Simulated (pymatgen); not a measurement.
# CaCo₂Ge₂ seen with X-rays and with neutrons

CaCo₂Ge₂ (space group I4/mmm, No. 139); a = 3.941 Å and c = 10.277 Å (computed by DFT). Both patterns were computed from this one structure by kinematic theory, for Fe Kα radiation (1.9373 Å) and neutrons of 1.1545 Å (nuclear scattering alone). The axis d doesn’t depend on the wavelength, so lines of the same planes stand at the same place.

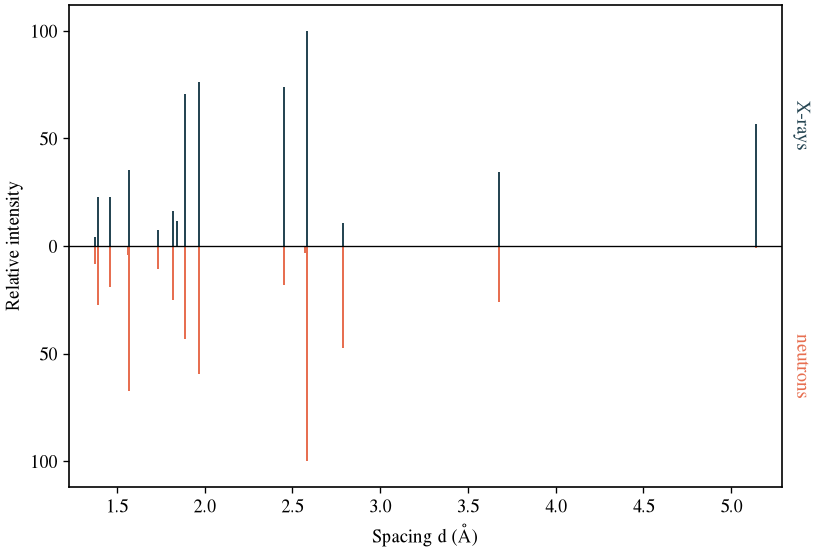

(103), at d = 2.585 Å, is the strongest line with both in the range shown. (110) goes from 11 % with X-rays to 47 % with neutrons. (112) goes from 74 % with X-rays to 18 % with neutrons. X-rays scatter from electrons, so Ge with 32 of them outweighs Ca with 20, and the atoms' scattering falls off towards small d. Neutrons scatter from nuclei, without such a fall-off, and with scattering lengths that have nothing to do with the number of electrons: 8.2 fm for Ge, 2.5 fm for Co and 4.7 fm for Ca. The X-ray pattern was computed with B factors of 0.8 to 1.1 Å², the neutron pattern with B factors of 0.9 to 1.1 Å². Both patterns are scaled to their strongest line in the range shown; lines under about 1 % are missing. The structure is taken as given: this run doesn't tell whether it is the form that the compound takes at room conditions.

Run times and hardware (pymatgen, CaCo2Ge2), all on 1 thread of Arm Neoverse V2, shared host:

| run | wall time |
| --- | --- |
| X-ray powder pattern | 1.3 s |
| neutron powder pattern | 1.2 s |
